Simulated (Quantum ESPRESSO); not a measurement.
# CsCaH3 (Pm-3m): how dense a q mesh, part 2 of 3

Wanted: the dispersion of CsCaH3 (Pm-3m) from q meshes of several sizes.

Quantum ESPRESSO 7.5; DFT LDA, scalar-relativistic, plane waves, GBRV ultrasoft pseudopotentials.

So far. Step 2 (A probe with smearing): A gap of 2.8 eV opens on this mesh, so the crystal is taken as an insulator; the start stands at -2.4 GPa. Step 4 (Ground state): The cell stands at 0.005 GPa, close enough for phonons. The relaxed cell has a = 4.466 Å (conventional setting).

## (5) Linear response on the mesh

Linear response treats each wavevector in the unit cell, with no supercell; the 2×2×2 mesh fixes the range of the force constants to be had.

Input file ph.in:

```
phonons
&INPUTPH
  prefix = 'x'
  outdir = './tmp'
  fildyn = 'x.dyn'
  tr2_ph = 1.0d-18
  epsil  = .true.
  ldisp  = .true.
  nq1    = 2
  nq2    = 2
  nq3    = 2
/
```

Command:

```sh
OMP_NUM_THREADS=1 mpirun -n 4 ph.x -nk 4 -in ph.in > ph.out
```

Numbers of over 12 decimals in the logs are rounded to 6 here.

What it wrote:

```text
[banners, grids, parts of the stress and lines that vanish by symmetry left out]
[banner, memory and clock lines left out]
Program PHONON v.7.5

[...]
Exchange-correlation= PZ
                           (   1   1   0   0   0   0   0)
[...]
(   4 q-points):
[...]
kinetic-energy cut-off    =      40.0000  Ry
     charge density cut-off    =     240.0000  Ry
     convergence threshold     =      1.0E-18
[...]
Exchange-correlation= PZ
                           (   1   1   0   0   0   0   0)
[...]
q = (   0.0000000   0.0000000   0.0000000 )
     49 Sym.Ops. (with q -> -q+G )
     G cutoff =  432.9328  (  37561 G-vectors)     FFT grid: ( 45, 45, 45)
     G cutoff =  288.6219  (  20377 G-vectors)  smooth grid: ( 36, 36, 36)
     number of k points=    10
[...]
Mode symmetry, O_h (m-3m)  point group:
[...]
Dielectric constant
[...]
End of electric fields calculation
          Dielectric constant in cartesian axis
          (       3.888298122       0.000000000       0.000000000 )
          (       0.000000000       3.888298122       0.000000000 )
          (       0.000000000       0.000000000       3.888298122 )
          Effective charges (d Force / dE) in cartesian axis without acoustic sum rule applied (asr)
           atom    1  Cs    Mean Z*:        1.09076
      Ex  (        1.09076        0.00000        0.00000 )
      Ey  (        0.00000        1.09076        0.00000 )
      Ez  (        0.00000        0.00000        1.09076 )
           atom    2  Ca    Mean Z*:        1.92829
      Ex  (        1.92829        0.00000        0.00000 )
      Ey  (        0.00000        1.92829        0.00000 )
      Ez  (        0.00000        0.00000        1.92829 )
           atom    3  H     Mean Z*:       -1.01298
      Ex  (       -0.97001        0.00000        0.00000 )
      Ey  (        0.00000       -1.09891        0.00000 )
      Ez  (        0.00000        0.00000       -0.97001 )
           atom    4  H     Mean Z*:       -1.01298
      Ex  (       -1.09891        0.00000        0.00000 )
      Ey  (        0.00000       -0.97001        0.00000 )
      Ez  (        0.00000        0.00000       -0.97001 )
           atom    5  H     Mean Z*:       -1.01298
      Ex  (       -0.97001        0.00000        0.00000 )
      Ey  (        0.00000       -0.97001        0.00000 )
      Ez  (        0.00000        0.00000       -1.09891 )
          Effective charges Sum: Mean:       -0.01988
[...]
Effective charges (d Force / dE) in cartesian axis with asr applied:
           atom    1  Cs    Mean Z*:        1.09474
[...]
atom    2  Ca    Mean Z*:        1.93227
[...]
atom    3  H     Mean Z*:       -1.00900
[...]
atom    4  H     Mean Z*:       -1.00900
[...]
atom    5  H     Mean Z*:       -1.00900
[...]
Representation #   1 modes #   1   2   3
[...]
End of self-consistent calculation
     Convergence has been achieved
     Representation #   2 modes #   4   5   6
[...]
End of self-consistent calculation
     Convergence has been achieved
     Representation #   3 modes #   7   8   9
[...]
End of self-consistent calculation
     Convergence has been achieved
     Representation #   4 modes #  10  11  12
[...]
End of self-consistent calculation
     Convergence has been achieved
[...]
Convergence has been achieved
[...]
Dielectric constant in cartesian axis
          (       3.888298122       0.000000000       0.000000000 )
          (       0.000000000       3.888298122       0.000000000 )
          (       0.000000000       0.000000000       3.888298122 )
          Effective charges (d Force / dE) in cartesian axis without acoustic sum rule applied (asr)
           atom    1  Cs    Mean Z*:        1.09076
      Ex  (        1.09076        0.00000        0.00000 )
      Ey  (        0.00000        1.09076        0.00000 )
      Ez  (        0.00000        0.00000        1.09076 )
           atom    2  Ca    Mean Z*:        1.92829
      Ex  (        1.92829        0.00000        0.00000 )
      Ey  (        0.00000        1.92829        0.00000 )
      Ez  (        0.00000        0.00000        1.92829 )
           atom    3  H     Mean Z*:       -1.01298
      Ex  (       -0.97001        0.00000        0.00000 )
      Ey  (        0.00000       -1.09891        0.00000 )
      Ez  (        0.00000        0.00000       -0.97001 )
           atom    4  H     Mean Z*:       -1.01298
      Ex  (       -1.09891        0.00000        0.00000 )
      Ey  (        0.00000       -0.97001        0.00000 )
      Ez  (        0.00000        0.00000       -0.97001 )
           atom    5  H     Mean Z*:       -1.01298
      Ex  (       -0.97001        0.00000        0.00000 )
      Ey  (        0.00000       -0.97001        0.00000 )
      Ez  (        0.00000        0.00000       -1.09891 )
          Effective charges Sum: Mean:       -0.01988
[...]
Effective charges (d Force / dE) in cartesian axis with asr applied:
           atom    1  Cs    Mean Z*:        1.09474
[...]
atom    2  Ca    Mean Z*:        1.93227
[...]
atom    3  H     Mean Z*:       -1.00900
[...]
atom    4  H     Mean Z*:       -1.00900
[...]
atom    5  H     Mean Z*:       -1.00900
[...]
Effective charges (d P / du) in cartesian axis
[...]
q = (    0.000000000   0.000000000   0.000000000 )
[...]
freq (    1) =      -0.132064 [THz] =      -4.405184 [cm-1]
     freq (    2) =      -0.132064 [THz] =      -4.405184 [cm-1]
     freq (    3) =      -0.132064 [THz] =      -4.405184 [cm-1]
     freq (    4) =       3.510051 [THz] =     117.082697 [cm-1]
     freq (    5) =       3.510051 [THz] =     117.082697 [cm-1]
     freq (    6) =       3.510051 [THz] =     117.082697 [cm-1]
     freq (    7) =      12.906507 [THz] =     430.514724 [cm-1]
     freq (    8) =      12.906507 [THz] =     430.514724 [cm-1]
     freq (    9) =      12.906507 [THz] =     430.514724 [cm-1]
     freq (   10) =      13.774595 [THz] =     459.471024 [cm-1]
     freq (   11) =      13.774595 [THz] =     459.471024 [cm-1]
     freq (   12) =      13.774595 [THz] =     459.471024 [cm-1]
     freq (   13) =      33.410876 [THz] =    1114.466878 [cm-1]
     freq (   14) =      33.410876 [THz] =    1114.466878 [cm-1]
[...]
Mode symmetry, O_h (m-3m)  point group:
     freq (   1-   3) =         -4.4  [cm-1]   --> T_1u G_15  G_4- I
     freq (   4-   6) =        117.1  [cm-1]   --> T_1u G_15  G_4- I
     freq (   7-   9) =        430.5  [cm-1]   --> T_2u G_25  G_5-
     freq (  10-  12) =        459.5  [cm-1]   --> T_1u G_15  G_4- I
     freq (  13-  15) =       1114.5  [cm-1]   --> T_1u G_15  G_4- I
[...]
Mode symmetry, D_4h(4/mmm) point group:
[...]
Representation #   1 mode #   1
[...]
Convergence has been achieved
     Representation #   2 mode #   2
[...]
Convergence has been achieved
     Representation #   3 mode #   3
[...]
Convergence has been achieved
     Representation #   4 modes #   4   5
[...]
Convergence has been achieved
     Representation #   5 modes #   6   7
[...]
Convergence has been achieved
     Representation #   6 modes #   8   9
[...]
Convergence has been achieved
     Representation #   7 mode #  10
[...]
Convergence has been achieved
[...]
Convergence has been achieved
     Representation #   9 modes #  12  13
[...]
Convergence has been achieved
[...]
q = (    0.000000000   0.000000000  -0.500000000 )
[...]
Mode symmetry, D_4h(4/mmm) point group:
     freq (   1-   2) =         59.5  [cm-1]   --> E_u  X_5' M_5'
     freq (   3-   3) =         74.9  [cm-1]   --> A_2u X_4' M_4'
     freq (   4-   5) =        111.8  [cm-1]   --> E_g  X_5  M_5
     freq (   6-   6) =        190.7  [cm-1]   --> A_1g X_1  M_1
     freq (   7-   8) =        487.4  [cm-1]   --> E_u  X_5' M_5'
     freq (   9-  10) =        497.4  [cm-1]   --> E_g  X_5  M_5
     freq (  11-  11) =        503.0  [cm-1]   --> B_1g X_2  M_2
     freq (  12-  12) =        711.7  [cm-1]   --> A_1g X_1  M_1
     freq (  13-  14) =       1113.8  [cm-1]   --> E_g  X_5  M_5
     freq (  15-  15) =       1235.9  [cm-1]   --> A_2u X_4' M_4'
[...]
Mode symmetry, D_4h(4/mmm) point group:
[...]
Representation #   8 mode #   9
[...]
Convergence has been achieved
     Representation #  11 modes #  14  15
[...]
Convergence has been achieved
[...]
q = (    0.000000000  -0.500000000  -0.500000000 )
[...]
Mode symmetry, D_4h(4/mmm) point group:
     freq (   1-   1) =         58.4  [cm-1]   --> A_2u X_4' M_4'
     freq (   2-   3) =         63.2  [cm-1]   --> E_u  X_5' M_5'
     freq (   4-   4) =        121.7  [cm-1]   --> B_1u X_2' M_2'
     freq (   5-   6) =        197.6  [cm-1]   --> E_u  X_5' M_5'
     freq (   7-   7) =        413.2  [cm-1]   --> B_1g X_2  M_2
     freq (   8-   9) =        485.8  [cm-1]   --> E_u  X_5' M_5'
     freq (  10-  11) =        529.7  [cm-1]   --> E_g  X_5  M_5
     freq (  12-  12) =        704.7  [cm-1]   --> A_1g X_1  M_1
     freq (  13-  13) =       1112.5  [cm-1]   --> B_1u X_2' M_2'
     freq (  14-  14) =       1140.7  [cm-1]   --> A_2g X_4  M_4
     freq (  15-  15) =       1281.0  [cm-1]   --> B_2g X_3  M_3
[...]
Mode symmetry, O_h (m-3m)  point group:
[...]
Convergence has been achieved
     Representation #   2 mode #   4
[...]
Convergence has been achieved
     Representation #   3 modes #   5   6
[...]
Convergence has been achieved
[...]
Convergence has been achieved
     Representation #   5 modes #  10  11  12
[...]
End of self-consistent calculation
     Convergence has been achieved
     Representation #   6 modes #  13  14  15
[...]
End of self-consistent calculation
     Convergence has been achieved
[...]
q = (   -0.500000000  -0.500000000  -0.500000000 )
[...]
freq (    8) =      11.174570 [THz] =     372.743544 [cm-1]
     freq (    9) =      11.174570 [THz] =     372.743544 [cm-1]
     freq (   10) =      17.807077 [THz] =     593.980141 [cm-1]
     freq (   11) =      17.807077 [THz] =     593.980141 [cm-1]
     freq (   12) =      17.807077 [THz] =     593.980141 [cm-1]
     freq (   13) =      34.230410 [THz] =    1141.803590 [cm-1]
     freq (   14) =      34.230410 [THz] =    1141.803590 [cm-1]
     freq (   15) =      39.046943 [THz] =    1302.465815 [cm-1]
[...]
Mode symmetry, O_h (m-3m)  point group:
     freq (   1-   3) =         68.6  [cm-1]   --> T_1u G_15  G_4-
     freq (   4-   6) =        207.9  [cm-1]   --> T_2g G_25' G_5+
     freq (   7-   9) =        372.7  [cm-1]   --> T_2u G_25  G_5-
     freq (  10-  12) =        594.0  [cm-1]   --> T_1u G_15  G_4-
     freq (  13-  14) =       1141.8  [cm-1]   --> E_u  G_12' G_3-
     freq (  15-  15) =       1302.5  [cm-1]   --> A_2u G_2'  G_2-
```

The job ended after 8.2 min (4 MPI ranks of Arm Neoverse V2, shared host).

Numbers from this step:

```
miss of the charge sum rule                                        : 0.01988 e
largest acoustic frequency at the zone centre before the sum rule  : -4.41 cm⁻¹
highest optical zone-centre mode (no LO-TO term)                   : 1114 cm⁻¹
lowest optical zone-centre mode                                    : 117.1 cm⁻¹
mean high-frequency dielectric constant                            : 3.888
largest Born charge in size (third of the trace)                   : 1.928 e
lowest mode on the q mesh (acoustic ones at the zone centre apart) : 58.38 cm⁻¹
```

Frequencies (cm⁻¹) at each irreducible wavevector; negative means imaginary. Frequencies by wavevector:

```csv
q (fractions),star,mode 1,mode 2,mode 3,mode 4,mode 13,mode 14,mode 15
0 0 0,1,-4.41,-4.41,-4.41,117.1,1114,1114,1114
0 0 -0.5,3,59.54,59.54,74.9,111.8,1114,1114,1236
0 -0.5 -0.5,3,58.38,63.2,63.2,121.7,1112,1141,1281
-0.5 -0.5 -0.5,1,68.61,68.61,68.61,207.9,1142,1142,1302
```

Optical modes; normalised displacements of the dynamical-matrix file. Modes at Γ, with each element's share of the kinetic energy:

```csv
mode,frequency (cm⁻¹),symmetry,Cs %,Ca %,H %
1,117.1,T1u,24,73,2
2,117.1,T1u,24,73,2
3,117.1,T1u,24,73,2
4,430.5,T2u,0,0,100
5,430.5,T2u,0,0,100
6,430.5,T2u,0,0,100
7,459.5,T1u,0,2,98
8,459.5,T1u,0,2,98
9,459.5,T1u,0,2,98
10,1114.5,T1u,0,2,98
11,1114.5,T1u,0,2,98
12,1114.5,T1u,0,2,98
```

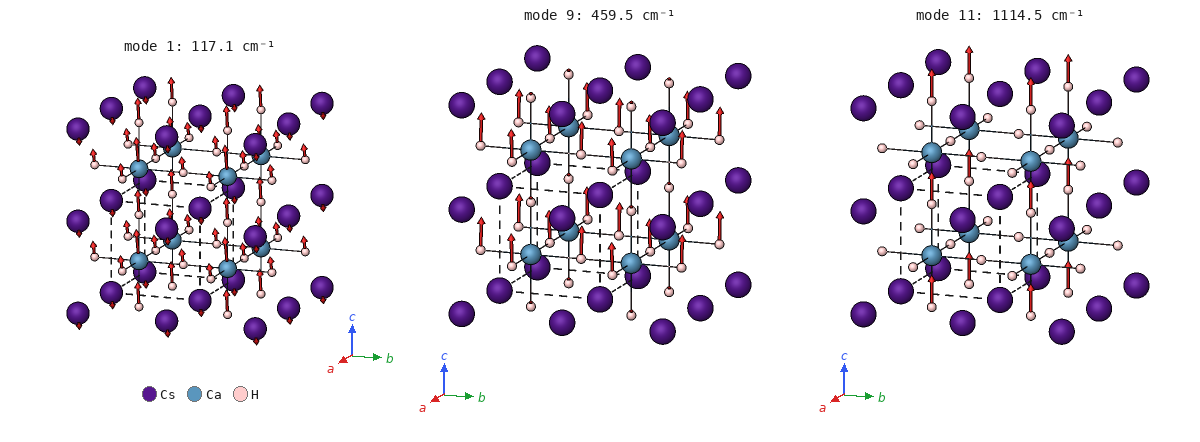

Displacement patterns of modes 1, 9 and 11 at Γ; arrows are exaggerated. 2×2×2 cells are drawn. Some periodic images of atoms are drawn too.

Born charge (rows field, columns displacement), before the sum rule (e), principal values of the symmetric part by kind of site:

```csv
atom,atoms with these values,low,middle,high,mean
Cs1,1,1.09,1.09,1.09,1.09
Ca2,1,1.93,1.93,1.93,1.93
H3,3,-1.10,-0.97,-0.97,-1.01
```

In full for Ca2:

```
1.93 0.00 0.00
0.00 1.93 0.00
0.00 0.00 1.93
```

High-frequency dielectric tensor:

```
3.89 0.00 0.00
0.00 3.89 0.00
0.00 0.00 3.89
```

The acoustic modes at Γ come out as far as 4.4 cm⁻¹ from zero, where they should vanish, a small numerical error; the Born charges miss their sum rule by 0.020 e, which is good.

## (6) Force constants in real space

The dynamical matrices of the mesh are Fourier-transformed to force constants in real space, after the long-range dipole part is taken out.

Input file q2r.in:

```
&INPUT
  fildyn = 'x.dyn'
  zasr   = 'simple'
  flfrc  = 'x.fc'
/
```

Command:

```sh
q2r.x < q2r.in > q2r.out
```

What it wrote:

```text
[banners, grids, parts of the stress and lines that vanish by symmetry left out]
[banner, memory and clock lines left out]
Program Q2R v.7.5

  reading grid info from file x.dyn0

  reading force constants from file x.dyn1
 macroscopic fields = T
   3.88830   0.00000   0.00000
   0.00000   3.88830   0.00000
[...]
na=            1
[...]
na=            2
[...]
na=            3
[...]
na=            4
[...]
na=            5
[...]
0.00000  -0.97001   0.00000
   0.00000   0.00000  -1.09891
  alpha Ewald:    1.803887
  nqs=            1
 q=   0.00000000  0.00000000  0.00000000
  reading force constants from file x.dyn2
  alpha Ewald:    1.803887
  nqs=            3
 q=   0.00000000  0.00000000 -0.50000000
[...]
reading force constants from file x.dyn3
  alpha Ewald:    1.803887
  nqs=            3
[...]
q=  -0.50000000  0.00000000 -0.50000000
  reading force constants from file x.dyn4
  alpha Ewald:    1.803887
  nqs=            1
 q=  -0.50000000 -0.50000000 -0.50000000

      q-space grid ok, #points =    8

      fft-check success (sum of imaginary terms < 10^-12)
```

Wall time 0.49 s (1 thread).

## (7) Interpolated phonon bands

From the force constants any wavevector is cheap; points of the mesh come back as solved, but for the sum rule and, in polar crystals, the LO-TO term at Γ; the rest is interpolation.

Input file matdyn.in:

```
&INPUT
  asr              = 'simple'
  flfrc            = 'x.fc'
  flfrq            = 'x.freq'
  flvec            = 'x.modes'
  q_in_band_form   = .true.
  q_in_cryst_coord = .true.
/
8
  0.0000000   0.0000000   0.0000000  12  ! GAMMA
  0.0000000   0.5000000   0.0000000  12  ! X
  0.5000000   0.5000000   0.0000000  12  ! M
  0.0000000   0.0000000   0.0000000  12  ! GAMMA
  0.5000000   0.5000000   0.5000000  12  ! R
  0.0000000   0.5000000   0.0000000   1  ! X
  0.5000000   0.5000000   0.5000000  12  ! R
  0.5000000   0.5000000   0.0000000   1  ! M
```

Command:

```sh
matdyn.x -in matdyn.in > matdyn.out
```

What it wrote:

```text
[banner, memory and clock lines left out]
Program MATDYN v.7.5

 mass for atomic type   1 not given; uses mass from file x.fc
 mass for atomic type   2 not given; uses mass from file x.fc
 mass for atomic type   3 not given; uses mass from file x.fc
```

Wall time 0.59 s (1 thread).

This step gave:

```
lowest frequency on the path : 0 cm⁻¹
```

Matdyn.x, sum rule simple. The phonon branches at the labelled points (cm⁻¹):

```csv
point,branch 1,branch 2,branch 3,branch 4,branch 12,branch 13,branch 14,branch 15
Γ,0,0,0,117,680,1115,1115,1199
X,60,60,75,112,712,1114,1114,1236
M,58,63,63,122,705,1113,1141,1281
Γ,0,0,0,117,680,1115,1115,1199
R,69,69,69,208,594,1142,1142,1303
X,60,60,75,112,712,1114,1114,1236
jump to R,69,69,69,208,594,1142,1142,1303
M,58,63,63,122,705,1113,1141,1281
```

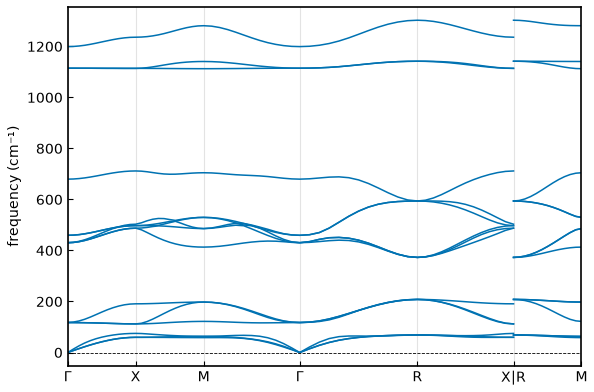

Phonon branches along the path.

All branches are real along the path.

## (8) Sums over the zone

Sums over the zone need many more wavevectors than were solved, so the interpolation is sampled on a dense mesh.

Input file matdyn.in:

```
&INPUT
  asr    = 'simple'
  flfrc  = 'x.fc'
  dos    = .true.
  fldos  = 'x.dos'
  nk1    = 10
  nk2    = 10
  nk3    = 10
  deltaE = 1.0
/
```

Command:

```sh
matdyn.x -in matdyn.in > matdyn.out
```

What it wrote:

```text
[banner, memory and clock lines left out]
Program MATDYN v.7.5

 mass for atomic type   1 not given; uses mass from file x.fc
 mass for atomic type   2 not given; uses mass from file x.fc
 mass for atomic type   3 not given; uses mass from file x.fc
```

Wall time 14 s (1 thread).

Numbers from this step:

| Property | Result |
| --- | --- |
| share of modes beyond 3i cm⁻¹ on the dense interpolated mesh | 0 |
| zero-point energy per atom | 90.19 meV |
| heat capacity at 300 K | 16.42 J/(mol atoms K) |
| vibrational entropy at 300 K | 21.18 J/(mol atoms K) |

The phonon density of states has structure finer than the step of the table below, so its rows give means over 100 cm⁻¹, whole bins alone (the curve runs from 0 to 1296 cm⁻¹). Peaks (cm⁻¹: height): total 64.0: 0.204, 192.0: 0.0565, 696.0: 0.0429, 1120.0: 0.0897; Ca 120.0: 0.0398, 192.0: 0.0545; Cs 64.0: 0.200; H 440.0: 0.0417, 696.0: 0.0424, 1120.0: 0.0885, 1240.0: 0.0160.

Tetrahedra. The phonon density of states by wavenumber; means over each step; values in 1/cm⁻¹/cell:

```csv
wavenumber (cm⁻¹),total,Ca,Cs,H
100,0.0377,0.0111,0.0264,2.9e-4
200,0.0186,0.0179,3.8e-4,3.3e-4
300,0,0,0,0
400,0.0144,4.1e-5,0,0.0144
500,0.0291,2.1e-4,4.7e-6,0.0289
600,0.00735,2.0e-5,0,0.00733
700,0.00905,9.9e-5,4.8e-6,0.00895
800,0,0,0,0
900,0,0,0,0
1000,0,0,0,0
1100,0.0201,2.0e-4,0,0.0199
1200,0.00460,4.0e-5,0,0.00455
```

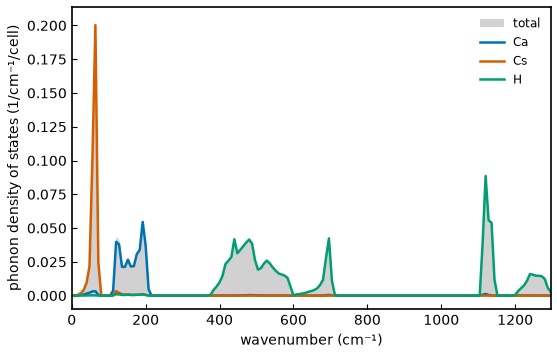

Phonon density of states, plotted against wavenumber.

Harmonic thermodynamic functions per atom, summed over the density of states scaled to three modes an atom; melting is ignored. Thermodynamic functions:

```csv
T (K),F_vib (meV/atom),S (J/mol-atom/K),C_V (J/mol-atom/K)
0,90.19,0,0
50,89.62,3.256,5.067
100,86.68,7.896,8.37
200,74.57,15.21,13.07
300,55.61,21.18,16.42
400,30.96,26.24,18.7
500,1.46,30.59,20.27
600,-32.25,34.39,21.37
700,-69.67,37.75,22.14
800,-110.4,40.74,22.7
900,-154,43.44,23.12
1000,-200.3,45.9,23.43
```

At 300 K the heat capacity has reached 66 % of the Dulong-Petit value.

## (9) Zone-centre analysis

A rigid shift of the crystal must cost nothing, but grids and finite bases break this; the acoustic sum rule is imposed before the matrix is diagonalised again. With Born charges the intensities follow, and the static dielectric tensor.

Input file dynmat.in:

```
&INPUT
  fildyn = 'x.dyn1'
  asr    = 'simple'
  lperm  = .true.
/
```

Command:

```sh
dynmat.x -in dynmat.in > dynmat.out
```

What it wrote:

```text
[banner, memory and clock lines left out]
Program DYNMAT v.7.5

     Reading Dynamical Matrix from file x.dyn1
     ...Force constants read
     ...epsilon and Z* read
     A direction for q was not specified:TO-LO splitting will be absent

     Polarizability (A^3 units)
     multiply by 0.509485 for Clausius-Mossotti correction
        20.468641    0.000000    0.000000
         0.000000   20.468641    0.000000
         0.000000    0.000000   20.468641

     IR activities are in (D/A)^2/amu units

# mode   [cm-1]    [THz]      IR
    1     -0.00   -0.0000    0.0000
    2     -0.00   -0.0000    0.0000
    3     -0.00   -0.0000    0.0000
    4    117.31    3.5170    0.0634
    5    117.31    3.5170    0.0634
    6    117.31    3.5170    0.0634
    7    430.53   12.9070    0.0000
    8    430.53   12.9070    0.0000
    9    430.53   12.9070    0.0000
   10    459.49   13.7751   48.4084
   11    459.49   13.7751   48.4084
   12    459.49   13.7751   48.4084
   13   1114.58   33.4141   24.0450
   14   1114.58   33.4141   24.0450
   15   1114.58   33.4141   24.0450

Electronic dielectric permittivity tensor (relative, adimensional)
         3.888298    0.000000    0.000000
         0.000000    3.888298    0.000000
         0.000000    0.000000    3.888298

 ... with zone-center polar mode contributions
         9.953296    0.000000   -0.000000
         0.000000    9.953296   -0.000000
         0.000000   -0.000000    9.953296

[end of the log left out, with the tail of the file of modes that dynmat.x writes under the same name]
```

Wall time 0.47 s (1 thread).

Read from the output:

| Property | Result |
| --- | --- |
| highest optical zone-centre mode (no LO-TO term) | 1115 cm⁻¹ |
| lowest optical zone-centre mode | 117.3 cm⁻¹ |
| mean static dielectric constant | 9.953 |

Zone-centre frequencies as printed; negative means imaginary. Modes:

```csv
mode,frequency (cm⁻¹)
1,0
2,0
3,0
4,117.3
5,117.3
6,117.3
7,430.5
8,430.5
9,430.5
10,459.5
11,459.5
12,459.5
13,1115
14,1115
15,1115
```

Degenerate modes summed, no LO-TO term. Infrared lines, with heights relative to the strongest:

```csv
position (cm⁻¹),lines merged,label,"IR intensity, relative"
117,3,T1u,0.1
431,3,T2u,0.0
459,3,T1u,100
1115,3,T1u,50
```

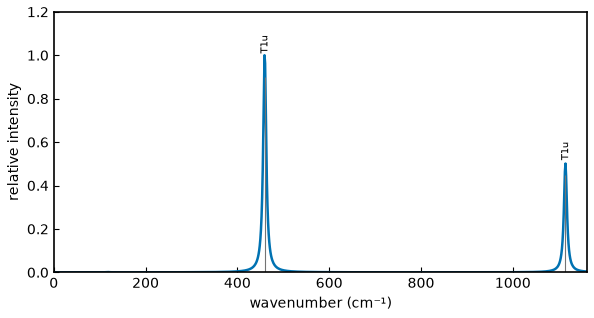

The infrared spectrum, broadened with Lorentzians of width 8 cm⁻¹; bars mark the lines.

Static dielectric tensor (ions relaxed, fixed cell):

```
9.95 0.00 0.00
0.00 9.95 0.00
0.00 0.00 9.95
```

The rule moves no optical mode by more than 0.3 cm⁻¹.

[end of part 2 of 3]

[Host names and launcher messages were left out of these logs when they were recorded.]

[Logs are printed without paths, hosts, clocks, repeated set-up lines and the standing remarks that a program may print on its own settings, such as how far it seeks lower states.]

[Hosts, paths, dates, database ids (printed as entryN), source tags and the programs' standing remarks are cut or masked in the printed files.]
